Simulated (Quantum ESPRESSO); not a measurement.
**Run report: VPt, projected density-of-states run (part 1 of 3)**

- system: VPt (P-1, 4 atoms in the cell)
- method: Kohn-Sham DFT of a periodic cell, rev-vdW-DF2, JTH 2.0 PBE, spin-polarised (Quantum ESPRESSO 7.5)

The structure derives from an entry of the Crystallography Open Database.

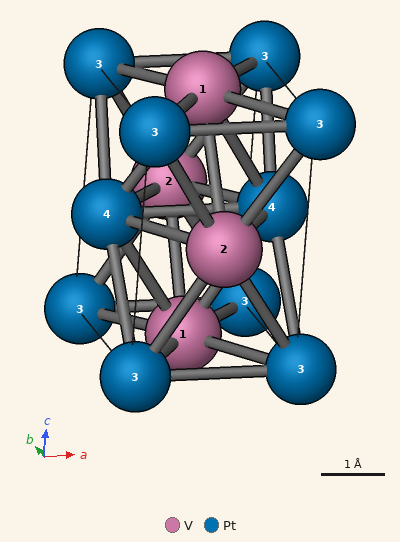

**Figure 1.** The structure (ball-and-stick view of the cell of the calculation, seen slightly off an axis; atoms are numbered from 1 in the order of the input). An atom can appear more than once, as a periodic image. Near neighbours in the periodic cell (some may lie outside the picture): V has 8 Pt at 2.63 to 2.81 Å and 4 V at 2.67 to 2.73 Å; Pt has 4 Pt at 2.55 to 2.85 Å and 8 V at 2.63 to 2.81 Å.

Summary:

| quantity | value |
| --- | --- |
| outcome | converged |
| space group (tolerance 0.01 Å) | P-1 (2) |
| electrons treated | 46 |
| free energy | −26018.9947 eV |
| Fermi energy | 18.162 eV |
| gap on the k-point mesh | none (metallic) |
| net moment of the cell | 0.35 μB |
| integrated absolute moment | 0.36 μB |
| pressure | 1.67 GPa |
| largest force (length of the vector) | 1.995 eV/Å |
| hardware | 1 thread of Intel Xeon (Sapphire Rapids), 16 GiB of memory available, shared host |
| wall time | 10 min |
| peak memory | 0.2 GiB |

Notes:

Further notes kept with the run: potentials made for another functional. Notes on the run: eigenvalues not converged. Points of doubt noted for this run: coarse mesh; potentials made for another functional. Spin–orbit coupling is left out, which matters for Pt.

Input file:
```
&CONTROL
  calculation = 'scf'
  prefix = 'pwscf'
  outdir = './tmp'
  pseudo_dir = './pseudo'
  tprnfor = .true.
  tstress = .true.
  disk_io = 'low'
/
&SYSTEM
  ibrav = 0
  nat = 4
  ntyp = 2
  ecutwfc = 36
  ecutrho = 216
  nbnd = 35
  input_dft = 'vdw-df2-b86r'
  occupations = 'smearing'
  smearing = 'mv'
  degauss = 0.00734986
  nspin = 2
  starting_magnetization(1) = 0.1538
  starting_magnetization(2) = 0
/
&ELECTRONS
  conv_thr = 8d-10
  electron_maxstep = 120
  mixing_beta = 0.3
/
ATOMIC_SPECIES
V     50.9415 V.GGA_PBE-JTH.UPF
Pt   195.0840 Pt.GGA_PBE-JTH.UPF
CELL_PARAMETERS angstrom
  -2.6940768400    0.0000000000    0.0000000000
   0.0000000000    2.6940768400    3.8800000000
   0.0000000000    2.6940768400   -3.8800000000
ATOMIC_POSITIONS crystal
V      0.4871672500    0.4963903000    0.0093501100
V      0.5128327500    0.0036097000    0.4906498900
Pt     0.0261722600    0.9803581600    0.9920375300
Pt     0.9738277400    0.5196418400    0.5079624700
K_POINTS automatic
6 3 3 0 0 0
```

File nscf.in:
```
&CONTROL
  calculation = 'nscf'
  prefix = 'pwscf'
  outdir = './tmp'
  pseudo_dir = './pseudo'
  disk_io = 'low'
/
&SYSTEM
  ibrav = 0
  nat = 4
  ntyp = 2
  ecutwfc = 36
  ecutrho = 216
  nbnd = 35
  input_dft = 'vdw-df2-b86r'
  occupations = 'tetrahedra_opt'
  nspin = 2
  starting_magnetization(1) = 0.1538
  starting_magnetization(2) = 0
/
&ELECTRONS
  conv_thr = 1d-08
  electron_maxstep = 120
  mixing_beta = 0.3
/
ATOMIC_SPECIES
V     50.9415 V.GGA_PBE-JTH.UPF
Pt   195.0840 Pt.GGA_PBE-JTH.UPF
CELL_PARAMETERS angstrom
  -2.6940768400    0.0000000000    0.0000000000
   0.0000000000    2.6940768400    3.8800000000
   0.0000000000    2.6940768400   -3.8800000000
ATOMIC_POSITIONS crystal
V      0.4871672500    0.4963903000    0.0093501100
V      0.5128327500    0.0036097000    0.4906498900
Pt     0.0261722600    0.9803581600    0.9920375300
Pt     0.9738277400    0.5196418400    0.5079624700
K_POINTS automatic
9 5 5 0 0 0
```

File projwfc.in:
```
&PROJWFC
  prefix = 'pwscf'
  outdir = './tmp'
  filpdos = 'p'
  Emin = 3
  Emax = 28
  DeltaE = 0.05
/
```

Launched with:
```bash
OMP_NUM_THREADS=1 pw.x -in pw.in > pw.out
OMP_NUM_THREADS=1 pw.x -in nscf.in > nscf.out
OMP_NUM_THREADS=1 projwfc.x -in projwfc.in > projwfc.out
```

Output:
```
This program is part of the open-source Quantum ESPRESSO suite
     for quantum simulation of materials; please cite
         "P. Giannozzi et al., J. Phys.:Condens. Matter 21 395502 (2009);
         "P. Giannozzi et al., J. Phys.:Condens. Matter 29 465901 (2017);
         "P. Giannozzi et al., J. Chem. Phys. 152 154105 (2020);
          URL
     in publications or presentations arising from this work. More details at

     file V.GGA_PBE-JTH.UPF: wavefunction(s)  3P 0P 3D 0D renormalized
     file Pt.GGA_PBE-JTH.UPF: wavefunction(s)  6S 0S 6P 0P 5D 0D renormalized

     IMPORTANT: XC functional enforced from input :
     Exchange-correlation= VDW-DF2-B86R
                           (   1   4  26   0   2   0   0)
     Any further DFT definition will be discarded
     Please, verify this is what you really want

     Message from routine setup:
     using ibrav=0 with symmetry is DISCOURAGED, use correct ibrav instead

     G-vector sticks info
     --------------------
     sticks:   dense  smooth     PW     G-vecs:    dense   smooth      PW
     Sum         771     517    165                20331    11137    1971

     Using Slab Decomposition

     bravais-lattice index     =            0
     lattice parameter (alat)  =       5.0911  a.u.
     unit-cell volume          =     380.0829 (a.u.)^3
     number of atoms/cell      =            4
     number of atomic types    =            2
     number of electrons       =        46.00
     number of Kohn-Sham states=           35
     kinetic-energy cutoff     =      36.0000  Ry
     charge density cutoff     =     216.0000  Ry
     scf convergence threshold =      8.0E-10
     mixing beta               =       0.3000
     number of iterations used =            8  plain     mixing
     Exchange-correlation= VDW-DF2-B86R
                           (   1   4  26   0   2   0   0)

     celldm(1)=   5.091067  celldm(2)=   0.000000  celldm(3)=   0.000000
     celldm(4)=   0.000000  celldm(5)=   0.000000  celldm(6)=   0.000000

     crystal axes: (cart. coord. in units of alat)
               a(1) = (  -1.000000   0.000000   0.000000 )
               a(2) = (   0.000000   1.000000   1.440196 )
               a(3) = (   0.000000   1.000000  -1.440196 )

     reciprocal axes: (cart. coord. in units 2 pi/alat)
               b(1) = ( -1.000000  0.000000  0.000000 )
               b(2) = (  0.000000  0.500000  0.347175 )
               b(3) = (  0.000000  0.500000 -0.347175 )

     PseudoPot. # 1 for V  read from file:
     V.GGA_PBE-JTH.UPF
     Pseudo is Projector augmented-wave + core cor, Zval = 13.0
     Generated using ATOMPAW code
     Shape of augmentation charge: BESSEL
     Using radial grid of 1028 points,  6 beta functions with:
                l(1) =   0
                l(2) =   0
                l(3) =   1
                l(4) =   1
                l(5) =   2
                l(6) =   2
     Q(r) pseudized with 0 coefficients

     PseudoPot. # 2 for Pt read from file:
     Pt.GGA_PBE-JTH.UPF
     Pseudo is Projector augmented-wave + core cor, Zval = 10.0
     Generated using ATOMPAW code
     Shape of augmentation charge: SINC**2
     Using radial grid of 1126 points,  6 beta functions with:
                l(1) =   0
                l(2) =   0
                l(3) =   1
                l(4) =   1
                l(5) =   2
                l(6) =   2
     Q(r) pseudized with 0 coefficients

     atomic species   valence    mass     pseudopotential
     V                13.00    50.94150     V ( 1.00)
     Pt               10.00   195.08400     Pt( 1.00)

     Starting magnetic structure
     atomic species   magnetization
     V               0.154
     Pt              0.000

      2 Sym. Ops., with inversion, found ( 1 have fractional translation)

   Cartesian axes

     site n.     atom                  positions (alat units)
         1        V      tau(   1) = (  -0.4871672   0.5057404   0.7014336  )
         2        V      tau(   2) = (  -0.5128327   0.4942596  -0.7014336  )
         3        Pt     tau(   3) = (  -0.0261723   1.9723957  -0.0168206  )
         4        Pt     tau(   4) = (  -0.9738277   1.0276043   0.0168206  )

     number of k points=    28  Marzari-Vanderbilt smearing, width (Ry)=  0.0073
                       cart. coord. in units 2pi/alat
        k(    1) = (   0.0000000   0.0000000   0.0000000), wk =   0.0185185
        k(    2) = (   0.0000000   0.1666667  -0.1157250), wk =   0.0370370
        k(    3) = (   0.0000000   0.3333333  -0.0000000), wk =   0.0370370
        k(    4) = (   0.0000000  -0.0000000   0.2314499), wk =   0.0370370
        k(    5) = (  -0.1666667   0.0000000   0.0000000), wk =   0.0370370
        k(    6) = (  -0.1666667   0.1666667  -0.1157250), wk =   0.0370370
        k(    7) = (  -0.1666667   0.3333333  -0.0000000), wk =   0.0370370
        k(    8) = (  -0.1666667  -0.0000000   0.2314499), wk =   0.0370370
        k(    9) = (  -0.3333333   0.0000000   0.0000000), wk =   0.0370370
        k(   10) = (  -0.3333333   0.1666667  -0.1157250), wk =   0.0370370
        k(   11) = (  -0.3333333   0.3333333  -0.0000000), wk =   0.0370370
        k(   12) = (  -0.3333333  -0.0000000   0.2314499), wk =   0.0370370
        k(   13) = (   0.5000000   0.0000000   0.0000000), wk =   0.0185185
        k(   14) = (   0.5000000   0.1666667  -0.1157250), wk =   0.0370370
        k(   15) = (   0.5000000   0.3333333  -0.0000000), wk =   0.0370370
        k(   16) = (   0.5000000  -0.0000000   0.2314499), wk =   0.0370370
        k(   17) = (   0.0000000   0.1666667   0.1157250), wk =   0.0370370
        k(   18) = (   0.1666667   0.1666667   0.1157250), wk =   0.0370370
        k(   19) = (  -0.1666667  -0.1666667   0.1157250), wk =   0.0370370
        k(   20) = (   0.1666667  -0.1666667  -0.1157250), wk =   0.0370370
        k(   21) = (   0.1666667   0.3333333  -0.0000000), wk =   0.0370370
        k(   22) = (  -0.1666667   0.0000000  -0.2314499), wk =   0.0370370
        k(   23) = (   0.3333333   0.1666667   0.1157250), wk =   0.0370370
        k(   24) = (  -0.3333333  -0.1666667   0.1157250), wk =   0.0370370
        k(   25) = (   0.3333333  -0.1666667  -0.1157250), wk =   0.0370370
        k(   26) = (   0.3333333   0.3333333  -0.0000000), wk =   0.0370370
        k(   27) = (  -0.3333333   0.0000000  -0.2314499), wk =   0.0370370
        k(   28) = (  -0.5000000   0.1666667   0.1157250), wk =   0.0370370

     Dense  grid:    20331 G-vectors     FFT dimensions: (  24,  48,  48)

     Smooth grid:    11137 G-vectors     FFT dimensions: (  20,  36,  36)

     Check: negative core charge=   -0.000004
     Generating pointlists ...
     new r_m :   0.4024 (alat units)  2.0485 (a.u.) for type    1
     new r_m :   0.3906 (alat units)  1.9884 (a.u.) for type    2

     Initial potential from superposition of free atoms

     starting charge      45.9978, renormalised to      46.0000

     %%%%%%%%%%%%%%%%%%%%%%%%%%%%%%%%%%%%%%%%%%%%%%%%%%%%%%%%%%%%%%%%%%%%%%%%
     %                                                                      %
     % You are using vdW-DF, which was implemented by the Thonhauser group. %
     % Please cite the following two papers that made this development      %
     % possible and the two reviews that describe the various versions:     %
     %                                                                      %
     %   T. Thonhauser et al., PRL 115, 136402 (2015).                      %
     %   T. Thonhauser et al., PRB 76, 125112 (2007).                       %
     %   K. Berland et al., Rep. Prog. Phys. 78, 066501 (2015).             %
     %   D.C. Langreth et al., J. Phys.: Condens. Matter 21, 084203 (2009). %
     %                                                                      %
     % If you are calculating stress with vdW-DF, please also cite:         %
     %                                                                      %
     %   R. Sabatini et al., J. Phys.: Condens. Matter 24, 424209 (2012).   %
     %   C.M. Frostenson et al., Electr. Struct. 4, 014001 (2022).          %
     %                                                                      %
     %%%%%%%%%%%%%%%%%%%%%%%%%%%%%%%%%%%%%%%%%%%%%%%%%%%%%%%%%%%%%%%%%%%%%%%%

     %%%%%%%%%%%%%%%%%%%%%%%%%%%%%%%%%%%%%%%%%%%%%%%%%%%%%%%%%%%%%%%%%%%%%%%%
     %                                                                      %
     %  vdW-DF NEWS:                                                        %
     %                                                                      %
     %  * vdW-DF3 is now available. DOI: 10.1021/acs.jctc.0c00471           %
     %    use with input_dft = 'vdW-DF3-opt1' or 'vdW-DF3-opt2'             %
     %                                                                      %
     %  * Unscreened and range-separated hybrid vdW-DF-cx functionals       %
     %    DOI: 10.1063/1.4986522 and 10.1088/1361-648X/ac2ad2               %
     %    use with input_dft = 'vdW-DF-cx0'    and 'vdW-DF-ahcx'            %
     %  * Unscreened and range-separated hybrid vdW-DF2-b86r functionals    %
     %    DOI: 10.1063/1.4986522 and DOI: 10.1103/PhysRevX.12.041003        %
     %    use with input_dft = 'vdW-DF2-br0' and 'vdW-DF2-ahbr'             %
     %                                                                      %
     %%%%%%%%%%%%%%%%%%%%%%%%%%%%%%%%%%%%%%%%%%%%%%%%%%%%%%%%%%%%%%%%%%%%%%%%

     Starting wfcs are   72 randomized atomic wfcs

     Self-consistent Calculation

     iteration #  1     ecut=    36.00 Ry     beta= 0.30
     Davidson diagonalization with overlap
     ethr =  1.00E-02,  avg # of iterations =  2.4

     total energy              =   -1911.54892504 Ry
     estimated scf accuracy    <       2.19882930 Ry

     total magnetization       =     2.00 Bohr mag/cell
     absolute magnetization    =     2.66 Bohr mag/cell

     iteration #  2     ecut=    36.00 Ry     beta= 0.30
     Davidson diagonalization with overlap
     ethr =  4.78E-03,  avg # of iterations =  2.0

     total energy              =   -1912.00810297 Ry
     estimated scf accuracy    <       3.33142782 Ry

     total magnetization       =     1.39 Bohr mag/cell
     absolute magnetization    =     1.51 Bohr mag/cell

     iteration #  3     ecut=    36.00 Ry     beta= 0.30
     Davidson diagonalization with overlap
     ethr =  4.78E-03,  avg # of iterations =  1.2

     total energy              =   -1912.30397580 Ry
     estimated scf accuracy    <       0.09527733 Ry

     total magnetization       =     1.43 Bohr mag/cell
     absolute magnetization    =     1.62 Bohr mag/cell

     iteration #  4     ecut=    36.00 Ry     beta= 0.30
     Davidson diagonalization with overlap
     ethr =  2.07E-04,  avg # of iterations =  4.7

     total energy              =   -1912.33009961 Ry
     estimated scf accuracy    <       0.08164182 Ry

     total magnetization       =     1.22 Bohr mag/cell
     absolute magnetization    =     1.46 Bohr mag/cell

     iteration #  5     ecut=    36.00 Ry     beta= 0.30
     Davidson diagonalization with overlap
     ethr =  1.77E-04,  avg # of iterations =  2.0

     total energy              =   -1912.35301931 Ry
     estimated scf accuracy    <       0.02775941 Ry

     total magnetization       =     1.16 Bohr mag/cell
     absolute magnetization    =     1.26 Bohr mag/cell

     iteration #  6     ecut=    36.00 Ry     beta= 0.30
     Davidson diagonalization with overlap
     ethr =  6.03E-05,  avg # of iterations =  3.2

     total energy              =   -1912.35754124 Ry
     estimated scf accuracy    <       0.00446216 Ry

     total magnetization       =     0.85 Bohr mag/cell
     absolute magnetization    =     0.95 Bohr mag/cell

     iteration #  7     ecut=    36.00 Ry     beta= 0.30
     Davidson diagonalization with overlap
     c_bands:  1 eigenvalues not converged
     c_bands:  1 eigenvalues not converged
     ethr =  9.70E-06,  avg # of iterations =  5.9

     total energy              =   -1912.35981963 Ry
     estimated scf accuracy    <       0.00139757 Ry

     total magnetization       =     0.62 Bohr mag/cell
     absolute magnetization    =     0.68 Bohr mag/cell

     iteration #  8     ecut=    36.00 Ry     beta= 0.30
     Davidson diagonalization with overlap
     ethr =  3.04E-06,  avg # of iterations =  2.8

     total energy              =   -1912.36035057 Ry
     estimated scf accuracy    <       0.00039153 Ry

     total magnetization       =     0.47 Bohr mag/cell
     absolute magnetization    =     0.52 Bohr mag/cell
```
